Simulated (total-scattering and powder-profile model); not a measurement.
# CdCu₂GeSe₄ on a powder diffractometer, simulated

CdCu₂GeSe₄ (space group I4̄2m, No. 121), with a = 5.748 Å and c = 11.053 Å. The scan is simulated, not measured: kinematic lines for Cu Kα₁ and Kα₂ radiation, an instrument's peak width, crystallites of 100 nm and a microstrain of 0.1 %, a background and counting noise; each point is the mean of four steps.

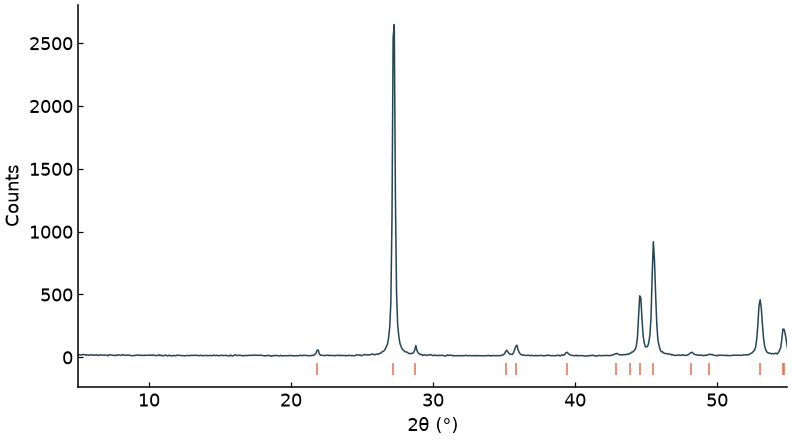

The ticks mark the lines that reach 0.4 % of the strongest; all six that reach 3 % of the strongest form maxima of their own. The highest peak, at 27.23°, is (112) with d = 3.274 Å. Kα₂ sets a second peak of half the height beside each line, 0.14° higher for (312) at 53.0°, where a line is 0.24° wide, so that the two merge.
